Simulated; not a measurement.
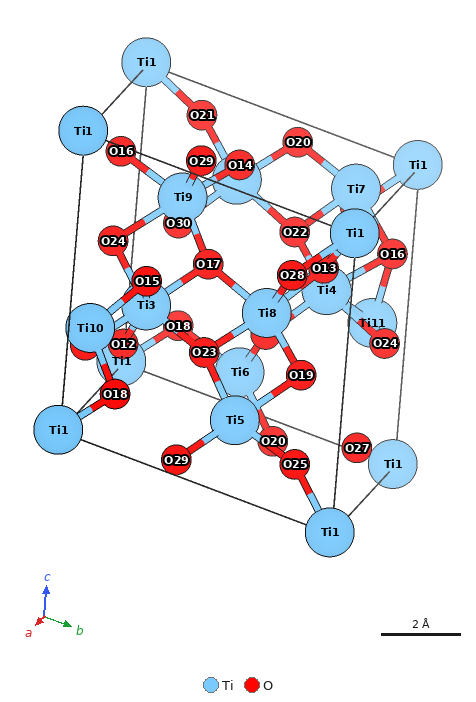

The input geometry (ball-and-stick view of the cell of the calculation, seen slightly off an axis; atoms are numbered from 1 in the order of the input). An atom can appear more than once, as a periodic image.

Run report: Ti$_{11}$O$_{19}$ (charge −1), single-point calculation (part 1 of 3)

Ti$_{11}$O$_{19}$ (defect cell, 30 atoms in the cell, total charge −1), computed with DFT, revPBE, plane waves, PAW, Ueff = 4 eV on Ti d, spin-polarised.

The structure derives from a Materials Project entry. Figures and captions count atoms from 1; the log counts them from 0 in places.

## The program's output
```
Ti: projections on atomic orbitals take those of the free atom [Ne] 3s2 3p6 3d2 4s2, of charge +0.00 (hamiltonian.pseudopotentials.projection_atoms); the dataset's partial waves leave at most 4.1e-7 of an orbital's norm unspanned inside its sphere
O: projections on atomic orbitals take those of the free atom [He] 2s2 2p4, of charge +0.00 (hamiltonian.pseudopotentials.projection_atoms); the dataset's partial waves leave at most 1.9e-8 of an orbital's norm unspanned inside its sphere
Engine: dft, x86_64-unknown-linux-gnu
Pseudopotentials: kind: paw
Pseudopotential: Ti, paw, valence charge 12, recommended cutoff 420 eV (normal), Ti.paw
Pseudopotential: O, paw, valence charge 6, recommended cutoff 420 eV (normal), O.paw
Functional definition: revPBE
  parameter kappa = 1.245
  parameter beta = 0.06672455060314922
  exchange = pbe_x(kappa = kappa, mu = beta*pi^2/3)
  correlation = pbe_c(beta = beta)
Crystal: 30 atoms, lattice volume = 356.233 Å³
Basis set: ecut = 420 eV, 6909 PW (Γ), exchange–correlation on 108×108×108 points (8 copies of the dense FFT grid, shifted against one another)
Bands: 155, of which v1, the nominal top of the filled ones, is band 124 counted from 1 (123 counted from 0)
Symmetry: 1 space group operations
Space group: P1 (ITA 1), of the structure as read, at distance tolerance 7.1e-5 Å
Magnetic group: BNS 1.1 (UNI 1), of the structure as read, at distance tolerance 7.1e-5 Å
k-points: 4 of 8 (time reversal used)
Non-local potential: Ti, projectors of the file, l = 0: 3, l = 1: 2, l = 2: 3, l = 3: 1
Non-local potential: O, projectors of the file, l = 0: 2, l = 1: 2, l = 2: 1
PAW form: soft (Blöchl's): semilocal exchange-correlation on the pseudo side does not see the compensation charge
PAW frozen core: Ti, regenerated for the run's functional, and the local potential with it (the file was generated under x = pbe(κ = 0.804, μ = 0.2195149727645171), c = pbe(β = 0.06672455060314922))
PAW frozen core: O, regenerated for the run's functional, and the local potential with it (the file was generated under x = pbe(κ = 0.804, μ = 0.2195149727645171), c = pbe(β = 0.06672455060314922))
PAW one-centre angular grid: Ti, 590 points (default); XC on 64 Gauss nodes
PAW one-centre angular grid: O, 110 points (default); XC on 64 Gauss nodes
Initial density: superposition of atomic densities (chi_scale 0.1, normalization cell, long waves kept (reshape's long-wave potential 0.25 eV rms))
Starting moments: Σ|m| = 2 μB on 1 of 30 sites
Initial wavefunctions: pseudopotential atomic-orbital guess
Functional: x = revpbe(κ = 1.245, μ = 0.2195149727645171), c = pbe(β = 0.06672455060314922)
SCF iter   1: F=—  HF=-38335.957567 eV  |F-HF|=—  |Δ(HF+E_count)|=         —  Δρ=8.62e-2 (↑8.62e-2 ↓4.92e-2)  dr2=1.29e2  dr2_m=2.03e0  M=3.000 μB ∫|m|=3.879 μB  β_m=1.00  ethr=3.10e-3  ⟨swp⟩=5.0  Hψ=4479  notcnv=0  defer=83
preconditioner: auto → Resta (q_TF=auto, 2.567 Å⁻¹)  ε∞=6.8  [insulator: Δε(μ)=0.315 eV  Ē_g=10.330 eV  σ=0.010 eV  W_gap=1.00  n_scr=102 (ndim 8)  ℏωp=24.8 eV  f_vac=0.000  D(μ)=0.00/eV (n_scr^D=0)  ε∞_Penn≈6.8]
spin=Collinear: Resta preconditioning applied to the charge; magnetization (m = ρ↑ − ρ↓) channel mixes plain (no charge-response kernel on spin).
SCF iter   2: F=—  HF=-38326.519041 eV  |F-HF|=—  |Δ(HF+E_count)|=    9.44e0  Δρ=6.25e-2 (↑6.25e-2 ↓3.23e-2)  dr2=2.95e1  dr2_m=3.39e0  M=0.292 μB ∫|m|=1.375 μB  β_m=0.30  ethr=3.10e-3  ⟨swp⟩=3.5  Hψ=2475  notcnv=0  defer=203
preconditioner: auto → Kerker (q_TF=auto, 2.567 Å⁻¹)  [metal: Δε(μ)=0.008 eV  Ē_g=9.797 eV  σ=0.010 eV  W_gap=0.40  n_scr=102 (ndim 8)  ℏωp=24.8 eV  f_vac=0.000  D(μ)=61.92/eV (n_scr^D=1048)]
spin=Collinear: Kerker preconditioning applied to the charge; magnetization (m = ρ↑ − ρ↓) channel mixes plain (no charge-response kernel on spin).
SCF iter   3: F=—  HF=-38325.389602 eV  |F-HF|=—  |Δ(HF+E_count)|=    1.13e0  Δρ=2.87e-2 (↑2.87e-2 ↓2.16e-2)  dr2=8.09e0  dr2_m=8.28e-1  M=1.000 μB ∫|m|=2.237 μB  β_m=0.30  ethr=3.10e-3  ⟨swp⟩=2.4  Hψ=2400  notcnv=0  defer=204
SCF iter   4: F=—  HF=-38325.535732 eV  |F-HF|=—  |Δ(HF+E_count)|=   1.46e-1  Δρ=1.99e-2 (↑1.99e-2 ↓1.64e-2)  dr2=9.22e0  dr2_m=1.01e-1  M=1.722 μB ∫|m|=2.959 μB  β_m=1.00  ethr=3.10e-3  ⟨swp⟩=2.5  Hψ=2818  notcnv=0  defer=206
SCF iter   5: F=—  HF=-38325.390089 eV  |F-HF|=—  |Δ(HF+E_count)|=   1.46e-1  Δρ=2.15e-2 (↑2.15e-2 ↓1.20e-2)  dr2=3.49e0  dr2_m=5.03e-1  M=1.498 μB ∫|m|=2.971 μB  β_m=0.30  ethr=3.10e-3  ⟨swp⟩=4.2  Hψ=1496  notcnv=0  defer=206
SCF iter   6: F=—  HF=-38325.839568 eV  |F-HF|=—  |Δ(HF+E_count)|=   4.49e-1  Δρ=1.75e-2 (↑1.75e-2 ↓1.51e-2)  dr2=3.03e0  dr2_m=4.56e-1  M=1.000 μB ∫|m|=3.369 μB  β_m=0.30  ethr=1.41e-3  ⟨swp⟩=2.2  Hψ=1491  notcnv=0  defer=209
SCF iter   7: F=—  HF=-38326.105511 eV  |F-HF|=—  |Δ(HF+E_count)|=   2.66e-1  Δρ=1.48e-2 (↑1.48e-2 ↓1.06e-2)  dr2=1.22e0  dr2_m=3.65e-1  M=1.000 μB ∫|m|=3.826 μB  β_m=1.00  ethr=1.22e-3  ⟨swp⟩=4.2  Hψ=1158  notcnv=0  defer=209
SCF iter   8: F=—  HF=-38326.670185 eV  |F-HF|=—  |Δ(HF+E_count)|=   5.65e-1  Δρ=1.12e-2 (↑1.12e-2 ↓4.86e-3)  dr2=9.05e-1  dr2_m=7.76e-2  M=1.000 μB ∫|m|=4.301 μB  β_m=1.00  ethr=4.92e-4  ⟨swp⟩=2.8  Hψ=2287  notcnv=0  defer=209
SCF iter   9: F=—  HF=-38327.769440 eV  |F-HF|=—  |Δ(HF+E_count)|=    1.10e0  Δρ=2.76e-2 (↑2.76e-2 ↓1.28e-2)  dr2=8.27e0  dr2_m=3.59e-1  M=0.504 μB ∫|m|=3.800 μB  β_m=1.00  ethr=3.67e-4  ⟨swp⟩=6.4  Hψ=2150  notcnv=0  defer=209
SCF iter  10: F=—  HF=-38327.159209 eV  |F-HF|=—  |Δ(HF+E_count)|=   6.10e-1  Δρ=1.05e-2 (↑9.10e-3 ↓1.05e-2)  dr2=2.08e0  dr2_m=3.54e-2  M=0.500 μB ∫|m|=4.034 μB  β_m=1.00  ethr=3.67e-4  ⟨swp⟩=3.5  Hψ=2337  notcnv=0  defer=201
SCF iter  11: F=—  HF=-38327.222738 eV  |F-HF|=—  |Δ(HF+E_count)|=   6.35e-2  Δρ=7.67e-3 (↑7.67e-3 ↓7.03e-3)  dr2=4.19e-1  dr2_m=1.15e-1  M=1.000 μB ∫|m|=4.461 μB  β_m=1.00  ethr=3.67e-4  ⟨swp⟩=3.0  Hψ=1407  notcnv=0  defer=201
SCF iter  12: F=—  HF=-38327.469699 eV  |F-HF|=—  |Δ(HF+E_count)|=   2.47e-1  Δρ=6.12e-3 (↑6.12e-3 ↓3.27e-3)  dr2=2.76e-1  dr2_m=4.15e-2  M=1.000 μB ∫|m|=4.680 μB  β_m=0.30  ethr=1.70e-4  ⟨swp⟩=3.0  Hψ=2220  notcnv=0  defer=207
SCF iter  13: F=—  HF=-38327.705214 eV  |F-HF|=—  |Δ(HF+E_count)|=   2.36e-1  Δρ=6.28e-3 (↑6.28e-3 ↓3.53e-3)  dr2=2.90e-1  dr2_m=4.50e-2  M=1.000 μB ∫|m|=4.759 μB  β_m=0.30  ethr=1.12e-4  ⟨swp⟩=3.2  Hψ=1222  notcnv=0  defer=208
Mixer restart at iter 13: flushing history
spin-set hold released at iteration 13 (site moments contracting): the magnetisation degrees of freedom join the quasi-Newton model from the next iteration; the mixer history was flushed
SCF iter  14: F=—  HF=-38329.515546 eV  |F-HF|=—  |Δ(HF+E_count)|=         —  Δρ=1.70e-2 (↑1.04e-2 ↓1.70e-2)  dr2=4.01e-1  dr2_m=5.20e-1  M=1.000 μB ∫|m|=5.720 μB  β_m=1.00  ethr=1.12e-4  ⟨swp⟩=2.9  Hψ=1650  notcnv=0  defer=210
Mixer restart at iter 14: flushing history
SCF iter  15: F=—  HF=-38328.482940 eV  |F-HF|=—  |Δ(HF+E_count)|=    1.03e0  Δρ=4.12e-3 (↑1.94e-3 ↓4.12e-3)  dr2=1.38e-1  dr2_m=1.32e-2  M=1.000 μB ∫|m|=5.989 μB  β_m=0.30  ethr=2.02e-5  ⟨swp⟩=6.2  Hψ=2802  notcnv=0  defer=207
SCF iter  16: F=—  HF=-38328.491743 eV  |F-HF|=—  |Δ(HF+E_count)|=   8.80e-3  Δρ=3.16e-3 (↑1.47e-3 ↓3.16e-3)  dr2=7.83e-2  dr2_m=8.95e-3  M=1.000 μB ∫|m|=6.018 μB  β_m=0.65  ethr=2.02e-5  ⟨swp⟩=3.2  Hψ=1518  notcnv=0  defer=204
SCF iter  17: F=—  HF=-38328.533127 eV  |F-HF|=—  |Δ(HF+E_count)|=   4.14e-2  Δρ=1.64e-3 (↑8.21e-4 ↓1.64e-3)  dr2=2.13e-2  dr2_m=1.92e-3  M=1.000 μB ∫|m|=6.117 μB  β_m=0.75  ethr=2.02e-5  ⟨swp⟩=4.8  Hψ=2124  notcnv=0  defer=204
Mixer restart at iter 17: flushing history
SCF iter  18: F=—  HF=-38323.087351 eV  |F-HF|=—  |Δ(HF+E_count)|=         —  Δρ=4.67e-3 (↑4.16e-3 ↓4.67e-3)  dr2=4.99e-2  dr2_m=3.74e-2  M=1.000 μB ∫|m|=6.047 μB  β_m=1.00  ethr=8.62e-6  ⟨swp⟩=7.6  Hψ=4065  notcnv=0  defer=195
Mixer restart at iter 18: flushing history
SCF iter  19: F=—  HF=-38328.544509 eV  |F-HF|=—  |Δ(HF+E_count)|=    5.46e0  Δρ=3.16e-3 (↑3.16e-3 ↓2.22e-3)  dr2=4.04e-2  dr2_m=1.28e-2  M=1.000 μB ∫|m|=6.172 μB  β_m=0.75  ethr=2.02e-5  ⟨swp⟩=5.6  Hψ=2585  notcnv=0  defer=198
SCF iter  20: F=—  HF=-38328.575891 eV  |F-HF|=—  |Δ(HF+E_count)|=   3.14e-2  Δρ=1.31e-3 (↑1.22e-3 ↓1.31e-3)  dr2=1.06e-2  dr2_m=2.07e-3  M=1.000 μB ∫|m|=6.185 μB  β_m=0.83  ethr=1.64e-5  ⟨swp⟩=3.5  Hψ=2435  notcnv=0  defer=199
SCF iter  21: F=—  HF=-38328.584083 eV  |F-HF|=—  |Δ(HF+E_count)|=   8.19e-3  Δρ=9.53e-4 (↑9.53e-4 ↓8.63e-4)  dr2=8.51e-3  dr2_m=5.47e-4  M=1.000 μB ∫|m|=6.194 μB  β_m=0.84  ethr=4.30e-6  ⟨swp⟩=4.6  Hψ=2043  notcnv=0  defer=199
SCF iter  22: F=—  HF=-38328.586039 eV  |F-HF|=—  |Δ(HF+E_count)|=   1.96e-3  Δρ=4.19e-4 (↑2.74e-4 ↓4.19e-4)  dr2=1.23e-3  dr2_m=1.28e-4  M=1.000 μB ∫|m|=6.198 μB  β_m=0.92  ethr=3.44e-6  ⟨swp⟩=4.1  Hψ=1926  notcnv=0  defer=199
SCF iter  23: F=—  HF=-38328.587794 eV  |F-HF|=—  |Δ(HF+E_count)|=   1.75e-3  Δρ=3.70e-4 (↑2.61e-4 ↓3.70e-4)  dr2=8.67e-4  dr2_m=8.99e-5  M=1.000 μB ∫|m|=6.197 μB  β_m=0.96  ethr=4.97e-7  ⟨swp⟩=3.0  Hψ=2136  notcnv=0  defer=198
SCF iter  24: F=—  HF=-38328.589739 eV  |F-HF|=—  |Δ(HF+E_count)|=   1.95e-3  Δρ=2.99e-4 (↑1.97e-4 ↓2.99e-4)  dr2=4.69e-4  dr2_m=5.77e-5  M=1.000 μB ∫|m|=6.197 μB  β_m=0.98  ethr=3.51e-7  ⟨swp⟩=3.8  Hψ=2112  notcnv=0  defer=199
SCF iter  25: F=—  HF=-38328.591032 eV  |F-HF|=—  |Δ(HF+E_count)|=   1.29e-3  Δρ=2.19e-4 (↑1.51e-4 ↓2.19e-4)  dr2=2.85e-4  dr2_m=4.41e-5  M=1.000 μB ∫|m|=6.197 μB  β_m=0.99  ethr=1.90e-7  ⟨swp⟩=3.1  Hψ=2080  notcnv=0  defer=198
SCF iter  26: F=—  HF=-38328.591987 eV  |F-HF|=—  |Δ(HF+E_count)|=   9.54e-4  Δρ=1.70e-4 (↑7.49e-5 ↓1.70e-4)  dr2=1.07e-4  dr2_m=2.45e-5  M=1.000 μB ∫|m|=6.196 μB  β_m=0.99  ethr=1.15e-7  ⟨swp⟩=3.4  Hψ=2235  notcnv=0  defer=198
SCF iter  27: F=—  HF=-38328.592737 eV  |F-HF|=—  |Δ(HF+E_count)|=   7.51e-4  Δρ=1.45e-4 (↑7.76e-5 ↓1.45e-4)  dr2=1.01e-4  dr2_m=1.43e-5  M=1.000 μB ∫|m|=6.195 μB  β_m=0.47  ethr=4.33e-8  ⟨swp⟩=3.5  Hψ=2308  notcnv=0  defer=198
SCF iter  28: F=—  HF=-38328.593160 eV  |F-HF|=—  |Δ(HF+E_count)|=   4.23e-4  Δρ=1.06e-4 (↑4.05e-5 ↓1.06e-4)  dr2=3.62e-5  dr2_m=1.00e-5  M=1.000 μB ∫|m|=6.194 μB  β_m=0.82  ethr=4.08e-8  ⟨swp⟩=3.5  Hψ=2270  notcnv=0  defer=198
SCF iter  29: F=—  HF=-38328.593640 eV  |F-HF|=—  |Δ(HF+E_count)|=   4.80e-4  Δρ=6.76e-5 (↑3.36e-5 ↓6.76e-5)  dr2=2.12e-5  dr2_m=3.88e-6  M=1.000 μB ∫|m|=6.194 μB  β_m=1.00  ethr=1.47e-8  ⟨swp⟩=3.5  Hψ=2819  notcnv=0  defer=198
SCF iter  30: F=—  HF=-38328.593781 eV  |F-HF|=—  |Δ(HF+E_count)|=   1.42e-4  Δρ=5.03e-5 (↑3.54e-5 ↓5.03e-5)  dr2=1.96e-5  dr2_m=1.40e-6  M=1.000 μB ∫|m|=6.194 μB  β_m=1.00  ethr=8.59e-9  ⟨swp⟩=3.5  Hψ=2594  notcnv=0  defer=198
SCF iter  31: F=—  HF=-38328.593818 eV  |F-HF|=—  |Δ(HF+E_count)|=   3.71e-5  Δρ=3.17e-5 (↑2.95e-5 ↓3.17e-5)  dr2=8.16e-6  dr2_m=7.30e-7  M=1.000 μB ∫|m|=6.194 μB  β_m=1.00  ethr=7.92e-9  ⟨swp⟩=3.1  Hψ=2231  notcnv=0  defer=198
SCF iter  32: F=—  HF=-38328.593833 eV  |F-HF|=—  |Δ(HF+E_count)|=         —  Δρ=2.87e-5 (↑2.67e-5 ↓2.87e-5)  dr2=3.96e-6  dr2_m=9.91e-7  M=1.000 μB ∫|m|=6.194 μB  β_m=1.00  ethr=3.31e-9  ⟨swp⟩=3.0  Hψ=2012  notcnv=0  defer=198
Mixer restart at iter 32: flushing history
SCF iter  33: F=—  HF=-38327.875480 eV  |F-HF|=—  |Δ(HF+E_count)|=         —  Δρ=1.16e-2 (↑1.75e-5 ↓1.16e-2)  dr2=6.87e-1  dr2_m=1.10e-1  M=1.000 μB ∫|m|=5.824 μB  ethr=2.02e-5  ⟨swp⟩=3.1  Hψ=1659  notcnv=0  defer=198
Mixer restart at iter 33: flushing history
SCF iter  34: F=—  HF=-38328.593829 eV  |F-HF|=—  |Δ(HF+E_count)|=         —  Δρ=2.30e-5 (↑2.30e-5 ↓2.27e-5)  dr2=5.18e-6  dr2_m=3.68e-7  M=1.000 μB ∫|m|=6.194 μB  β_m=1.00  ethr=1.60e-9  ⟨swp⟩=4.4  Hψ=3480  notcnv=0  defer=196
SCF iter  35: F=—  HF=-38328.593833 eV  |F-HF|=—  |Δ(HF+E_count)|=   4.03e-6  Δρ=2.48e-5 (↑2.48e-5 ↓2.43e-5)  dr2=6.29e-6  dr2_m=2.66e-7  M=1.000 μB ∫|m|=6.194 μB  β_m=0.93  ethr=1.60e-9  ⟨swp⟩=2.9  Hψ=2429  notcnv=0  defer=196
SCF iter  36: F=—  HF=-38328.593837 eV  |F-HF|=—  |Δ(HF+E_count)|=         —  Δρ=2.11e-5 (↑2.11e-5 ↓2.11e-5)  dr2=1.76e-6  dr2_m=6.63e-7  M=1.000 μB ∫|m|=6.194 μB  β_m=1.00  ethr=1.60e-9  ⟨swp⟩=2.4  Hψ=1998  notcnv=0  defer=196
Mixer restart at iter 36: flushing history
SCF iter  37: F=—  HF=-38327.975789 eV  |F-HF|=—  |Δ(HF+E_count)|=         —  Δρ=1.32e-2 (↑1.18e-5 ↓1.32e-2)  dr2=9.06e-1  dr2_m=1.42e-1  M=1.000 μB ∫|m|=5.878 μB  ethr=2.02e-5  ⟨swp⟩=3.2  Hψ=1764  notcnv=0  defer=196
Mixer restart at iter 37: flushing history
```
